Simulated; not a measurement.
# Charge states of V_Cl in LiCl

A Cl vacancy (V_Cl) in LiCl (Fm3̄m), in a supercell of 54 atoms. The total energies were computed with r²SCAN. Formation energies are given with chemical potentials of the pure elements. For Cl this is the Cl-rich limit, where the defect costs the most; under Li-rich conditions every energy is 4.14 eV lower. The solid line is the lowest formation energy, dotted lines continue each charge state, and the slope is the charge.

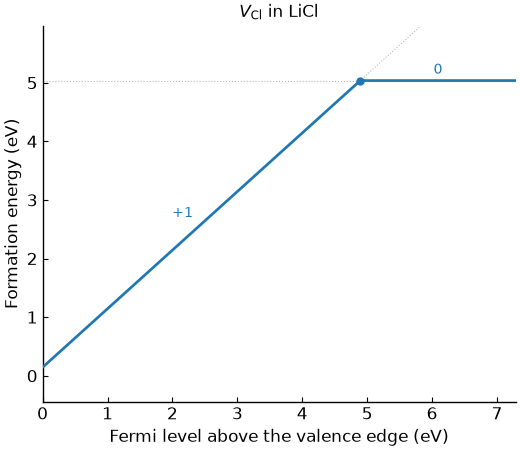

## Read from the plot

1. Which charge state is the lowest with the Fermi level 5.8 eV above the valence edge, and what does the defect cost there?
2. Where is the level ε(+1/0)?
3. Does it act as a donor or an acceptor when the Fermi level is in the middle of the gap?

## Answers

1. 0, at 5.04 eV.
2. 4.89 eV above the valence edge, which is 2.40 eV below the conduction edge.
3. As a donor: it is positively charged.

Charge states from +1 to 0 were run. Charged states carry corrections for the periodic images and the potential's zero, of up to 0.04 eV. The gap is 7.29 eV in r²SCAN, as a rule still less than the measured one.

Measured cost of this study's runs, whether or not they are used above, all on 4 threads of Intel Xeon Platinum 8488C (Sapphire Rapids), shared host:

| run | level | formula | atoms | charge | k-mesh | cutoff | runs | wall time |
| --- | --- | --- | --- | --- | --- | --- | --- | --- |
| cell relaxation | r2SCAN | LiCl | 2 | 0 | 9×9×9 | 500 eV | 1 | 3.4 s |
| SCF | r2SCAN | LiCl | 2 | 0 | 9×9×9 | 500 eV | 1 | 0.6 s |
| SCF | r2SCAN | LiCl | 54 | 0 | 1×1×1 | 500 eV | 1 | 4.7 s |
| relaxation of atoms | r2SCAN | Li27Cl26 | 53 | +1 | 1×1×1 | 500 eV | 1 | 48 s |
| relaxation of atoms | r2SCAN, spin-polarised | Li27Cl26 | 53 | 0 | 1×1×1 | 500 eV | 1 | 89 s |
| SCF | r2SCAN | LiCl | 2 in the unit cell | 0 | 1×1×1 | 500 eV | 1 | 11 s |
| SCF and bands | r2SCAN | LiCl | 2 | 0 | 9×9×9 | 500 eV | 2 | 1.4 to 1.6 s each |
| SCF, from a saved state | r2SCAN | Li27Cl26 | 53 | +1 | 2×2×2 | 500 eV | 1 | 86 s |
| SCF, from a saved state | r2SCAN, spin-polarised | Li27Cl26 | 53 | 0 | 2×2×2 | 500 eV | 1 | 2.5 min |
| SCF and fields at the nuclei, from a saved state | r2SCAN, spin-polarised | Li27Cl26 | 53 | 0 | 2×2×2 | 500 eV | 1 | 2.5 min |
| SCF | r2SCAN | LiCl | 54 | 0 | 2×2×2 | 500 eV | 1 | 17 s |
| place-levels (post-processing) | r2SCAN | Li27Cl26 | 53 | 0 | – | – | 1 | 0.25 s |

Each time is that of one step. Some steps read the files of earlier runs, which need not all be listed here.
